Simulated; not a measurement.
# FeBO₃: how its magnetic order melts

FeBO₃, trigonal, space group R3̄c (No. 167), a = 4.626 Å and c = 14.493 Å. Exchange couplings were computed with PBE+U (a plane-wave cutoff of 420 eV and 6 × 6 × 6 k-points), with U = 4.5 eV on Fe d, in the antiferromagnetic state. A classical Heisenberg model with these couplings (pairs out to 5.9 Å, 432 spins in a periodic cell) was then sampled by Monte Carlo. The order parameter is 1 when all spins follow the pattern of the state that the couplings come from.

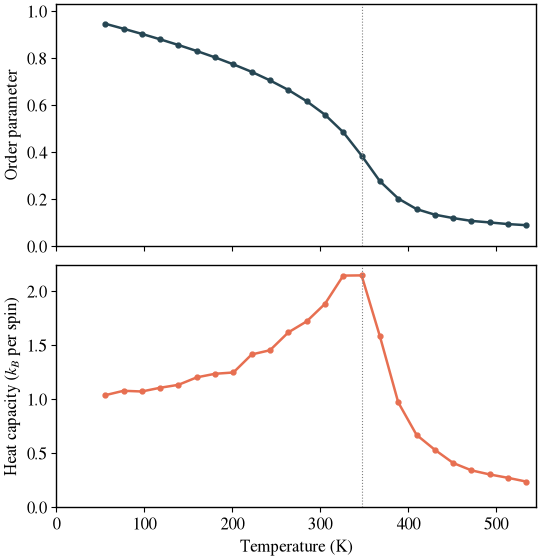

**At what temperature does the order melt in this model?** The heat capacity is highest at 347 K, and the order parameter falls through one half at 322 K.

**Mean-field theory with the same couplings gives 465 K. How far is that from the simulation, and why?** It lies 34 % above the peak. Mean-field theory leaves out fluctuations; the small cell also moves the peak down by a few per cent.

The measured Néel temperature is about 348 K (arXiv:1001.1327); the computed peak lies within 4 % of it.

Cost of the run (SCF, exchange couplings and bands, from a saved state, PBE+U, spin-polarised, FeBO3, 10 atoms, k-mesh 6×6×6, cutoff 420 eV): 16 min of wall time on 4 threads of Arm Neoverse V1, shared host. The earlier runs whose files it reads are not counted.
